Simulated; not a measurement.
# ZrS₂: vibrational heat capacity

ZrS₂ (space group P3̄m1, No. 164), a = 3.595 Å and c = 5.653 Å. The phonons behind the curve were computed with LDA by linear response on a 3 × 3 × 2 mesh of wavevectors (a plane-wave cutoff of 420 eV and 12 × 12 × 6 k-points), at the computed lattice constants.

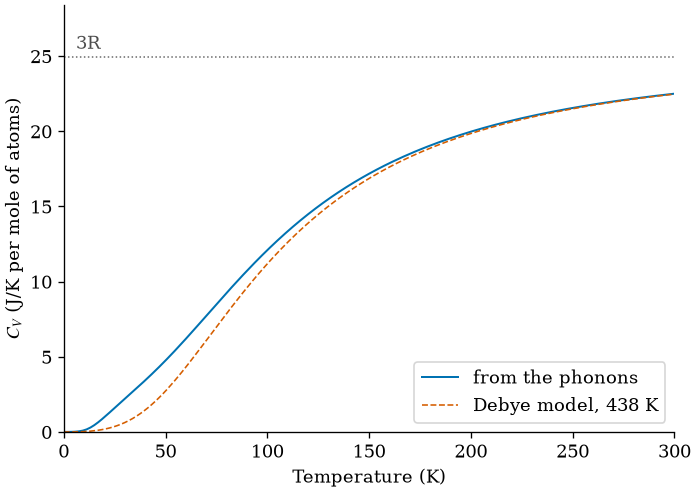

At 300 K the heat capacity is 22.5 J/K per mole of atoms, 90 % of the classical 3R = 24.9. Half of 3R is reached at 103 K and 90 % at 297 K. The highest phonon frequency is 348 cm⁻¹, which corresponds to 501 K: far below that temperature the stiffest modes are hardly excited. The dashed line is a Debye model with 438 K, taken from the second moment of the spectrum. It departs most near 47 K, where it is 2.0 J/K lower than the sum over the computed modes. The calculation is harmonic and at constant volume, so a measured heat capacity at constant pressure lies somewhat higher at high temperature.

Measured cost: 15 s on 1 × NVIDIA GB200 (shared by up to 2 runs) with 18 threads of Arm Neoverse V2, shared host (DFPT phonons, LDA, ZrS2, 3 atoms, k-mesh 12×12×6, cutoff 420 eV, q-mesh 3×3×2).
